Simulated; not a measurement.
# Sn_Zn in ZnS: formation energy and charge states

Sn on a Zn site (Sn_Zn) in ZnS (F4̄3m), in a supercell of 54 atoms. The energies are r²SCAN results of an electronic-structure code. Formation energies are given with chemical potentials of the pure elements. For Zn that is the Zn-rich limit. Other conditions shift all charge states alike, by an amount that depends on the compounds of Sn too. Each straight piece belongs to one charge state, whose charge is the slope; dots mark the transition levels.

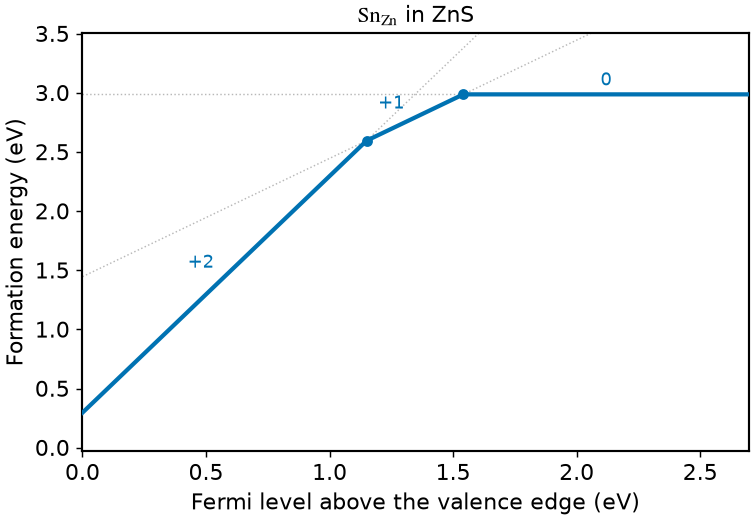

As the Fermi level rises through the gap, the lowest state goes +2 → +1 → 0. The transition levels are ε(+2/+1) = 1.15 eV and ε(+1/0) = 1.54 eV above the valence edge.

Charge states from +2 to −1 were run. In charge state −1 carriers would sit in a band of the host, so it is left out. The corrections for finite cell size reach 1.13 eV. The gap is 2.70 eV in r²SCAN, as a rule still less than the measured one. The chemical potential of Sn is that of the pure element; where a compound with the host's elements holds it more firmly, the true limit is lower, which raises all these energies alike and leaves the levels alone.

Values given without a source come from calculations.

Measured cost of this study's runs, whether or not they are used above, all on 4 threads of Arm Neoverse V1, shared host:

| run | level | formula | atoms | charge | k-mesh | cutoff | runs | wall time |
| --- | --- | --- | --- | --- | --- | --- | --- | --- |
| relaxation of atoms | r2SCAN, spin-polarised | Zn26SnS27 | 54 | -1 | 1×1×1 | 500 eV | 1 | 17 min |
| relaxation of atoms | r2SCAN | Zn26SnS27 | 54 | 0 | 1×1×1 | 500 eV | 1 | 4.1 min |
| relaxation of atoms | r2SCAN, spin-polarised | Zn26SnS27 | 54 | +1 | 1×1×1 | 500 eV | 1 | 8.2 min |
| relaxation of atoms | r2SCAN | Zn26SnS27 | 54 | +2 | 1×1×1 | 500 eV | 1 | 3.3 min |
| relaxation of atoms and bands | r2SCAN | ZnS | 2 | 0 | 3×3×3 | 500 eV | 1 | 2.8 s |
| SCF and fields at the nuclei, from a saved state | r2SCAN, spin-polarised | Zn26SnS27 | 54 | -1 | 2×2×2 | 500 eV | 1 | 8.5 min |
| SCF, from a saved state | r2SCAN | Zn26SnS27 | 54 | 0 | 2×2×2 | 500 eV | 4 | 3 to 3.4 min each |
| SCF and fields at the nuclei, from a saved state | r2SCAN, spin-polarised | Zn26SnS27 | 54 | +1 | 2×2×2 | 500 eV | 1 | 8 min |
| SCF, from a saved state | r2SCAN | Zn26SnS27 | 54 | +2 | 2×2×2 | 500 eV | 1 | 3.2 min |
| SCF and bands | r2SCAN | ZnS | 2 | 0 | 6×6×6 | 500 eV | 1 | 2.7 s |
| place-levels (post-processing) | r2SCAN | Zn26SnS27 | 54 | 0 | – | – | 1 | 0.46 s |

Each time is that of one step. Some steps read the files of earlier runs, which need not all be listed here.
